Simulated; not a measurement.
## CO2 (Pa-3): G0W0 levels on several kinds of atomic data

Wanted: the error that frozen cores and pseudisation leave in GW for CO2 (Pa-3).

Method: G0W0 on PBE, plane waves, several kinds of atomic data.

## 1. The starting structure

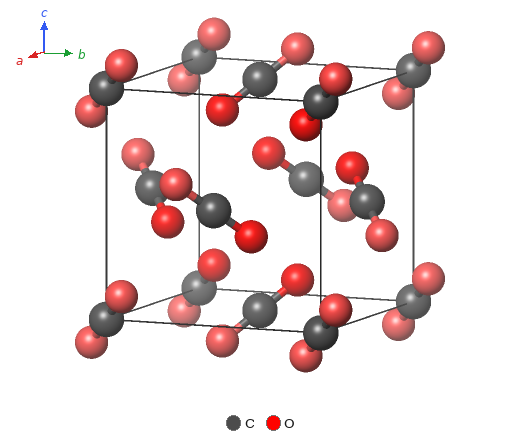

Start, viewed slightly off an axis; carbon dark grey, oxygen red. Some periodic images of atoms are drawn too.

Coordinates:

```cif
data_structure
_symmetry_space_group_name_H-M 'Pa-3'
_symmetry_Int_Tables_number 205
_cell_length_a 5.4971
_cell_length_b 5.4971
_cell_length_c 5.4971
_cell_angle_alpha 90.000
_cell_angle_beta 90.000
_cell_angle_gamma 90.000
_cell_volume 166.11
loop_
_atom_site_label
_atom_site_type_symbol
_atom_site_symmetry_multiplicity
_atom_site_Wyckoff_symbol
_atom_site_fract_x
_atom_site_fract_y
_atom_site_fract_z
_atom_site_occupancy
C1 C 4 a 0.00000 0.00000 0.00000 1
O1 O 8 c 0.12254 0.12254 0.12254 1
```

The cell and positions are those that the Materials Project relaxed with its own functionals (PBE, PBE+U or r2SCAN), kept fixed.

## 2. PAW set soft_1 data

G0W0 replaces the xc potential by the self-energy, built once from these orbitals. Only a window of levels is corrected, while the sums run over the empty bands that the input names. This step takes PAW set soft_1 files.

This step: G0W0 on PBE, plane waves, PAW; PAW set soft_1.

input.yaml reads:

```yaml
crystal:
  lattice:
    - [5.49707328, 0.0, 0.0]
    - [0.0, 5.49707328, 0.0]
    - [0.0, 0.0, 5.49707328]
  atoms:
    - { symbol: C, position: [0.0, 0.0, 0.0] }
    - { symbol: C, position: [0.5, 0.0, 0.5] }
    - { symbol: C, position: [0.5, 0.5, 0.0] }
    - { symbol: C, position: [0.0, 0.5, 0.5] }
    - { symbol: O, position: [0.12253698, 0.12253698, 0.12253698] }
    - { symbol: O, position: [0.37746302, 0.87746302, 0.62253698] }
    - { symbol: O, position: [0.62253698, 0.37746302, 0.87746302] }
    - { symbol: O, position: [0.87746302, 0.62253698, 0.37746302] }
    - { symbol: O, position: [0.87746302, 0.87746302, 0.87746302] }
    - { symbol: O, position: [0.62253698, 0.12253698, 0.37746302] }
    - { symbol: O, position: [0.37746302, 0.62253698, 0.12253698] }
    - { symbol: O, position: [0.12253698, 0.37746302, 0.62253698] }
kpoints:
  mp_grid: { grid: [2, 2, 2] }
hamiltonian:
  xc: pbe
  pseudopotentials: { kind: paw, paw: { folder: soft_1 } }
scf:
  occupations: { method: fixed }
gw:
  n_empty_bands: 692
  ecut_chi: 150.0
  qp_bands: [v6, c3]
  qp_kpoints: [[0, 0, 0]]
  screening: { model: contour_deformation }
```

On the command line:

```
> dft run input.yaml --threads 2 --pin off --max-ram 73728MiB --backend cuda --events-out ev --progress --plain --runs-dir out --devices 1 --max-vram 13GiB
```

Numbers of over 12 decimals in the logs are rounded to 6 here.

Log:

```text
GPUs: using 1 of 1 available (devices: 1).
Engine: dft, x86_64-unknown-linux-gnu
Pseudopotentials: kind: paw
Pseudopotential: C, paw, valence charge 4, recommended cutoff 420 eV (normal), soft_1/C.paw
Pseudopotential: O, paw, valence charge 6, recommended cutoff 420 eV (normal), soft_1/O.paw
Functional definition: PBE
  parameter kappa = 0.804
  parameter beta = 0.066725
  exchange = pbe_x(kappa = kappa, mu = beta*pi^2/3)
  correlation = pbe_c(beta = beta)
device memory: the entry about to start is reckoned to put 1.7 GiB on a device that reports 35.2 GiB free (of which the cap on the GPU budget leaves the run 13.0 GiB)
GPU FFT provider: cuFFT
GPU libraries: cuBLAS 13.8.2, cuFFT 12.4.0, cuSOLVER 12.3.4
Crystal: 12 atoms, lattice volume = 166.110 Å³
Basis set: ecut = 420 eV, 3239 PW (Γ)
Bands: 44, of which v1, the nominal top of the filled ones, is band 32 counted from 1 (31 counted from 0)
Symmetry: 24 space group operations
Space group: Pa-3 (ITA 205), of the structure as read, at distance tolerance 5.5e-5 Å
k-points: 4 of 8
Non-local potential: C, projectors of the file, l = 0: 2, l = 1: 2, l = 2: 1
Non-local potential: O, projectors of the file, l = 0: 2, l = 1: 2, l = 2: 1
PAW form: soft (Blöchl's): semilocal exchange-correlation on the pseudo side does not see the compensation charge
PAW one-centre angular grid: C, 110 points (default); XC on 64 Gauss nodes
PAW one-centre angular grid: O, 110 points (default); XC on 64 Gauss nodes
Initial density: superposition of atomic densities (chi_scale 0.1, normalization cell, long waves kept (reshape's long-wave potential 0.02 eV rms))
Initial wavefunctions: pseudopotential atomic-orbital guess
GPU buffer pool allocated for 64000 grid points (all kernels)
GPU transforms: local potential and band sums: pruned to the plane-wave sphere, on 40×40×40
Functional: x = pbe(κ = 0.804, μ = 0.219515), c = pbe(β = 0.066725)
SCF iter   1: F=—  HF=-5543.038948 eV  |F-HF|=—  |Δ(HF+E_count)|=         —  Δρ=1.00e-1  dr2=1.20e1  ethr=3.10e-3  ⟨swp⟩=4.2  Hψ=617  notcnv=0  defer=21
preconditioner: auto → Resta (q_TF=auto, 2.327 Å⁻¹)  ε∞=2.9  [insulator: Δε(μ)=7.892 eV  Ē_g=16.635 eV  n_scr=32 (ndim 8)  ℏωp=23.0 eV  f_vac=0.064  ε∞_Penn≈2.9]
SCF iter   2: F=—  HF=-5539.931956 eV  |F-HF|=—  |Δ(HF+E_count)|=    3.11e0  Δρ=4.22e-2  dr2=1.60e0  ethr=3.10e-3  ⟨swp⟩=3.0  Hψ=378  notcnv=0  defer=27
SCF iter   3: F=—  HF=-5539.569099 eV  |F-HF|=—  |Δ(HF+E_count)|=   3.63e-1  Δρ=1.69e-2  dr2=3.48e-1  ethr=2.50e-3  ⟨swp⟩=2.2  Hψ=273  notcnv=0  defer=26
SCF iter   4: F=—  HF=-5539.514932 eV  |F-HF|=—  |Δ(HF+E_count)|=   5.42e-2  Δρ=4.24e-3  dr2=1.35e-2  ethr=5.43e-4  ⟨swp⟩=2.2  Hψ=302  notcnv=0  defer=34
SCF iter   5: F=—  HF=-5539.521513 eV  |F-HF|=—  |Δ(HF+E_count)|=   6.58e-3  Δρ=5.36e-4  dr2=4.92e-4  ethr=2.11e-5  ⟨swp⟩=2.5  Hψ=275  notcnv=0  defer=36
SCF iter   6: F=—  HF=-5539.521749 eV  |F-HF|=—  |Δ(HF+E_count)|=   2.35e-4  Δρ=2.13e-4  dr2=4.97e-5  ethr=7.68e-7  ⟨swp⟩=2.0  Hψ=295  notcnv=0  defer=34
SCF iter   7: F=—  HF=-5539.521743 eV  |F-HF|=—  |Δ(HF+E_count)|=   5.63e-6  Δρ=4.16e-5  dr2=2.00e-6  ethr=7.77e-8  ⟨swp⟩=2.0  Hψ=261  notcnv=0  defer=23
SCF iter   8: F=-5539.521743 eV  HF=-5539.521743 eV  |F-HF|=4.72e-9  |Δ(HF+E_count)|=   1.37e-7  Δρ=5.57e-6  dr2=3.36e-8  ethr=1.56e-10  ⟨swp⟩=9.2  Hψ=870  notcnv=0
SCF 1 converged in 8 iterations: F = -5539.521743 eV  dr2 = 3.36e-8
[...]
device memory: the entry about to start is reckoned to put 2.1 GiB on a device that reports 37.1 GiB free (of which the cap on the GPU budget leaves the run 13.0 GiB)
NSCF: frozen V_eff on 4 k-points
[...]
device memory: the entry about to start is reckoned to put 4.1 GiB on a device that reports 35.1 GiB free (of which the cap on the GPU budget leaves the run 13.0 GiB)
NSCF: frozen V_eff on 4 k-points
G₀W₀ screening: q 1/4
[... further progress lines ...]
SCF converged after 8 iterations
Free energy (F): -5539.521743 eV
Harris-Foulkes:  -5539.521743 eV  (|F-HF|=4.72e-9)
Internal energy: -5539.521743 eV  (E = F + TS)
E sigma→0 (E₀):  -5539.521743 eV
Fermi energy:    -1.652434 eV
--- Per-component energies (eV) ---
  E_band       = -568.666331
  E_kinetic    = 1681.072949
  E_local      = -4595.341505  (includes V_loc(G=0)·N_el)
  E_nonlocal   = 519.619979
  E_hartree    = 1573.012233
  E_xc         = -744.552333
  E_vxc        = -939.597522  (∫ρ·V_xc dr)
  E_paw        = -1703.663353  (= ΣΔE_a)
  E_vpaw       = -380.462503  (= ΣTr[D̂ρ^β])
  E_aug_tail   = 0.006180  (compensation charges beyond the density's cutoff)
  E_ewald      = -2269.675893
  E_smearing   = -0.000000  (= −TS)
  E_closure    = -0.000000  (closes the sum)
  Σ components = -5539.521743   (vs F -5539.521743, Δ=0.00e0)
--- Band table (eV) ---
  k-point 0: bands = [... 28 lower, -1.8780, -1.8780, -1.6524, -1.6524, 5.2187, 6.3073, 6.3073, 6.3073, ... 8 higher]
  k-point 1: bands = [... 28 lower, -1.9944, -1.9944, -1.7345, -1.7345, 6.2460, 6.2460, 6.5003, 6.5003, ... 8 higher]
  k-point 2: bands = [... 28 lower, -1.9627, -1.9627, -1.9627, -1.9627, 6.2455, 6.2455, 6.2455, 6.2455, ... 8 higher]
  k-point 3: bands = [... 28 lower, -2.0138, -2.0138, -2.0138, -2.0138, 6.2345, 6.2345, 6.2345, 6.2345, ... 8 higher]
--- G₀W₀: contour deformation, 5 samples at zero and on the imaginary axis and 0 off it, 8 q-points, 692 empty bands' worth ---
  eigenvalues of the whole cell's RPA ε∞ on this k-mesh (on a slab, of 1 + 4πα/V) = 1.9452, 1.9452, 1.9452; static W/v taken at q = 0 is 0.514084
  bands read: the sum over 724 bands ends inside a degenerate multiplet in 1 slot, whose members it reads at an even weight; the widest, k=0: bands 724 to 726 (counted from 1) at 1/3 each
    ik  band        ε_KS         Σx   Σc(E_QP)       V_xc       Z   E_QP_lin       E_QP  E_QP is
     0    27     -2.5157   -24.7832     3.2820   -19.1212  0.8149    -4.9433    -4.8957  root
     0    28     -1.8780   -25.8760     3.2178   -20.4142  0.8140    -4.1606    -4.1219  root
     0    29     -1.8780   -25.8760     3.2178   -20.4142  0.8140    -4.1606    -4.1219  root
     0    30     -1.8780   -25.8760     3.2178   -20.4142  0.8140    -4.1606    -4.1219  root
     0    31     -1.6524   -26.2247     3.1899   -20.8407  0.8137    -3.8823    -3.8463  root
     0    32     -1.6524   -26.2247     3.1899   -20.8407  0.8137    -3.8823    -3.8463  root
     0    33      5.2187    -6.4686    -3.3097   -11.2590  0.8778     6.7103     6.6994  root
     0    34      6.3073   -11.0059    -3.4427   -17.3055  0.8384     9.2135     9.1642  root
     0    35      6.3073   -11.0059    -3.4427   -17.3055  0.8384     9.2135     9.1642  root
```

The job ended after 9.5 s (1 × NVIDIA H100 80GB HBM3 (shared by 6 runs) with 2 threads of AMD EPYC 7R13 (Zen 3), shared host; peak memory 1.3 GiB).

Numbers from this step:

```yaml
bands_summed: 724
rpa_eps_infinity_on_this_mesh_eigenvalues: 1.945, 1.945, 1.945
plane_waves_in_the_screening_matrix: 739
q_points_in_the_mesh: 8
least_direct_g0w0_gap_on_the_computed_points: 10.55 eV
```

## 3. Hard PAW data

This step: G0W0 on PBE, plane waves, PAW.

input.yaml, as its differences from that of step 2:

```diff
@@ -22,3 +22,3 @@
   xc: pbe
-  pseudopotentials: { kind: paw, paw: { folder: soft_1 } }
+  pseudopotentials: { kind: paw, source: dft }
 scf:
```

Log:

```text
GPUs: using 1 of 1 available (devices: 1).
[...]
GPU FFT provider: cuFFT
GPU libraries: cuBLAS 13.8.2, cuFFT 12.4.0, cuSOLVER 12.3.4
Crystal: 12 atoms, lattice volume = 166.110 Å³
Basis set: ecut = 930 eV, 10779 PW (Γ)
Bands: 44, of which v1, the nominal top of the filled ones, is band 32 counted from 1 (31 counted from 0)
[... 1 set-up line left out ...]
[...]
k-points: 4 of 8
[...]
GPU buffer pool allocated for 262144 grid points (all kernels)
[...]
SCF iter   1: F=—  HF=-5543.698144 eV  |F-HF|=—  |Δ(HF+E_count)|=         —  Δρ=1.05e-1  dr2=1.24e1  ethr=3.10e-3  ⟨swp⟩=4.0  Hψ=748  notcnv=0  defer=32
[...]
SCF iter   8: F=-5539.529670 eV  HF=-5539.529670 eV  |F-HF|=2.31e-8  |Δ(HF+E_count)|=   6.69e-7  Δρ=2.03e-6  dr2=7.03e-9  ethr=1.56e-10  ⟨swp⟩=11.2  Hψ=782  notcnv=0
SCF 1 converged in 8 iterations: F = -5539.529670 eV  dr2 = 7.03e-9
[...]
NSCF: frozen V_eff on 4 k-points
[...]
G₀W₀ screening: q 1/4
[... further progress lines ...]
SCF converged after 8 iterations
Free energy (F): -5539.529670 eV
[...]
Internal energy: -5539.529670 eV  (E = F + TS)
E sigma→0 (E₀):  -5539.529670 eV
Fermi energy:    -1.644822 eV
[...]
--- Band table (eV) ---
  k-point 0: bands = [... 28 lower, -1.8704, -1.8704, -1.6448, -1.6448, 5.2287, 6.3424, 6.3424, 6.3424, ... 8 higher]
  k-point 1: bands = [... 28 lower, -1.9866, -1.9866, -1.7269, -1.7269, 6.2799, 6.2799, 6.5355, 6.5355, ... 8 higher]
  k-point 2: bands = [... 28 lower, -1.9548, -1.9548, -1.9548, -1.9548, 6.2781, 6.2781, 6.2781, 6.2781, ... 8 higher]
  k-point 3: bands = [... 28 lower, -2.0063, -2.0063, -2.0063, -2.0063, 6.2690, 6.2690, 6.2690, 6.2690, ... 8 higher]
[...]
0    27     -2.5078   -24.7798     3.2479   -19.1128  0.8149    -4.9761    -4.9269  root
     0    28     -1.8704   -25.8701     3.1794   -20.4040  0.8140    -4.1973    -4.1570  root
     0    29     -1.8704   -25.8701     3.1794   -20.4040  0.8140    -4.1973    -4.1570  root
     0    30     -1.8704   -25.8701     3.1794   -20.4040  0.8140    -4.1973    -4.1570  root
     0    31     -1.6448   -26.2186     3.1499   -20.8309  0.8137    -3.9200    -3.8825  root
     0    32     -1.6448   -26.2186     3.1499   -20.8309  0.8137    -3.9200    -3.8825  root
     0    33      5.2287    -6.4620    -3.3112   -11.2559  0.8780     6.7224     6.7115  root
     0    34      6.3424   -10.9767    -3.4673   -17.2586  0.8386     9.2046     9.1570  root
     0    35      6.3424   -10.9767    -3.4673   -17.2586  0.8386     9.2046     9.1570  root
```

Run time: 13 s. Hardware: 1 × NVIDIA H100 80GB HBM3 (shared by 6 runs) with 2 threads; peak memory 1.9 GiB.

Numbers from this step:

- bands summed: 724
- RPA ε∞ on this mesh (eigenvalues): 1.945, 1.945, 1.945
- plane waves in the screening matrix: 739
- q-points in the mesh: 8
- least direct G0W0 gap on the computed points: 10.59 eV

## 4. Norm-conserving data

This step: G0W0 on PBE, plane waves, norm-conserving pseudopotentials.

input.yaml, as its differences from that of step 3:

```diff
@@ -22,3 +22,3 @@
   xc: pbe
-  pseudopotentials: { kind: paw, source: dft }
+  pseudopotentials: { kind: nc }
 scf:
```

Log:

```text
GPUs: using 1 of 1 available (devices: 1).
[...]
GPU FFT provider: cuFFT
GPU libraries: cuBLAS 13.8.2, cuFFT 12.4.0, cuSOLVER 12.3.4
Crystal: 12 atoms, lattice volume = 166.110 Å³
Basis set: ecut = 1240 eV, 16519 PW (Γ)
Bands: 44, of which v1, the nominal top of the filled ones, is band 32 counted from 1 (31 counted from 0)
[... 1 set-up line left out ...]
[...]
k-points: 4 of 8
[...]
0    30     -1.8843   -25.8852     3.1916   -20.4090  0.8138    -4.2092    -4.1689  root
     0    31     -1.6596   -26.2324     3.1624   -20.8341  0.8136    -3.9329    -3.8954  root
     0    32     -1.6596   -26.2324     3.1624   -20.8341  0.8136    -3.9329    -3.8954  root
     0    33      5.2079    -6.5039    -3.3162   -11.3013  0.8776     6.7000     6.6891  root
     0    34      6.3231   -10.9807    -3.4657   -17.2647  0.8384     9.1892     9.1414  root
     0    35      6.3231   -10.9807    -3.4657   -17.2647  0.8384     9.1892     9.1414  root
[key lines of the parts left out:]
SCF converged after 8 iterations
Free energy (F): -4366.133678 eV
Fermi energy:    -1.659568 eV
```

Wall time 15 s (1 × NVIDIA H100 80GB HBM3 (shared by 6 runs) with 2 threads); peak memory 2.2 GiB; 17 s of CPU time.

Numbers from this step:

```yaml
bands_summed: 724
rpa_eps_infinity_on_this_mesh_eigenvalues: 1.946, 1.946, 1.946
plane_waves_in_the_screening_matrix: 739
least_direct_g0w0_gap_on_the_computed_points: 10.58 eV
```

## 5. All-electron data

This step: G0W0 on PBE, plane waves, all-electron datasets made for the crystal.

input.yaml, as its differences from that of step 4:

```diff
@@ -22,3 +22,3 @@
   xc: pbe
-  pseudopotentials: { kind: nc }
+  pseudopotentials: { kind: all_electron }
 scf:
```

Log:

```text
GPUs: using 1 of 1 available (devices: 1).
[...]
GPU FFT provider: cuFFT
GPU libraries: cuBLAS 13.8.2, cuFFT 12.4.0, cuSOLVER 12.3.4
Crystal: 12 atoms, lattice volume = 166.110 Å³
Basis set: ecut = 2640 eV, 51219 PW (Γ), exchange–correlation on 192×192×192 points (8 copies of the dense FFT grid, shifted against one another)
Bands: 56, of which v1, the nominal top of the filled ones, is band 44 counted from 1 (43 counted from 0)
[...]
0    42     -1.7167   -25.8661     3.1786   -20.3984  0.8140    -4.0463    -4.0059  root
     0    43     -1.4911   -26.2145     3.1490   -20.8251  0.8138    -3.7690    -3.7314  root
     0    44     -1.4911   -26.2145     3.1490   -20.8251  0.8138    -3.7690    -3.7314  root
     0    45      5.3863    -6.4581    -3.3109   -11.2406  0.8781     6.8687     6.8579  root
     0    46      6.4919   -10.9718    -3.4754   -17.2549  0.8387     9.3470     9.2996  root
     0    47      6.4919   -10.9718    -3.4754   -17.2549  0.8387     9.3470     9.2996  root
[key lines of the parts left out:]
SCF converged after 8 iterations
Free energy (F): -20530.770978 eV
Fermi energy:    -1.491131 eV
```

It took 27 s on 1 × NVIDIA H100 80GB HBM3 (shared by 6 runs) with 2 threads; peak memory 5 GiB.

Numbers from this step:

```
bands summed                                 : 736
RPA ε∞ on this mesh (eigenvalues)            : 1.945, 1.945, 1.945
plane waves in the screening matrix          : 739
least direct G0W0 gap on the computed points : 10.59 eV
```

## 6. The levels at Γ

PBE levels at Γ, in eV from the top filled level at Γ, which need not be the valence top:

| band | PAW set soft_1 | hard PAW | norm-conserving | all-electron |
| --- | --- | --- | --- | --- |
| v6 | -0.863 | -0.863 | -0.861 | -0.863 |
| v5 | -0.226 | -0.226 | -0.225 | -0.226 |
| v4 | -0.226 | -0.226 | -0.225 | -0.226 |
| v3 | -0.226 | -0.226 | -0.225 | -0.226 |
| v2 | 0.000 | 0.000 | 0.000 | 0.000 |
| v1 | 0.000 | 0.000 | 0.000 | 0.000 |
| c1 | 6.871 | 6.873 | 6.868 | 6.877 |
| c2 | 7.960 | 7.987 | 7.983 | 7.983 |
| c3 | 7.960 | 7.987 | 7.983 | 7.983 |

G0W0 levels at Γ, in eV from the top filled level at Γ, which need not be the valence top:

| band | PAW set soft_1 | hard PAW | norm-conserving | all-electron |
| --- | --- | --- | --- | --- |
| v6 | -1.049 | -1.044 | -1.042 | -1.044 |
| v5 | -0.276 | -0.275 | -0.273 | -0.274 |
| v4 | -0.276 | -0.275 | -0.273 | -0.274 |
| v3 | -0.276 | -0.275 | -0.273 | -0.274 |
| v2 | 0.000 | 0.000 | 0.000 | 0.000 |
| v1 | 0.000 | 0.000 | 0.000 | 0.000 |
| c1 | 10.546 | 10.594 | 10.585 | 10.589 |
| c2 | 13.010 | 13.040 | 13.037 | 13.031 |
| c3 | 13.010 | 13.040 | 13.037 | 13.031 |

Times are wall times on 1 × NVIDIA H100 80GB HBM3 (shared by 6 runs) with 2 threads of AMD EPYC 7R13 (Zen 3), shared host, good to a factor of about two.

| data | cutoff (eV) | plane waves | electrons | time | host memory (GiB) |
| --- | --- | --- | --- | --- | --- |
| PAW set soft_1 | 420 | 3239 | 64.0 | 9.5 s | 1.3 |
| hard PAW | 930 | 10779 | 64.0 | 13 s | 1.9 |
| norm-conserving | 1240 | 16519 | 64.0 | 15 s | 2.2 |
| all-electron | 2640 | 51219 | 88.0 | 27 s | 5.0 |

## 7. What came out

- PAW set soft_1: direct gap at Γ 10.55 eV (start 6.87 eV)
- hard PAW: direct gap at Γ 10.59 eV (start 6.87 eV)
- norm-conserving: direct gap at Γ 10.58 eV (start 6.87 eV)
- all-electron: direct gap at Γ 10.59 eV (start 6.88 eV)
- settings: 2×2×2 mesh, 692 empty bands, screening to 150 eV

What this shows: Against the all-electron run, the direct G0W0 gap at Γ differs by −0.04 eV (PAW set soft_1), +0.005 eV (hard PAW) and −0.005 eV (norm-conserving), and the starting gap by −0.01, −0.004 and −0.01 eV. The largest difference in any level is −0.04 eV, for c1 on PAW set soft_1 data. All runs share mesh, empty bands and screening cutoff, which are modest; harder data converge more slowly in bands, so part of the differences is basis error.

[Paths, hosts, dates, memory and timing lines, banners, echoed tables and standing remarks are left out of the program output.]

[Logs are printed without paths, hosts, clocks, repeated set-up lines and the standing remarks that a program may print on its own settings, such as how far it seeks lower states.]

[Runs of the session that timed out or met a known fault of the program may be left out.]

[Cells called generated may have been cut or substituted from an entry of the Crystallography Open Database or the Materials Project.]

[Hosts, paths, dates, database ids (printed as entryN), source tags and the programs' standing remarks are cut or masked in the printed files.]
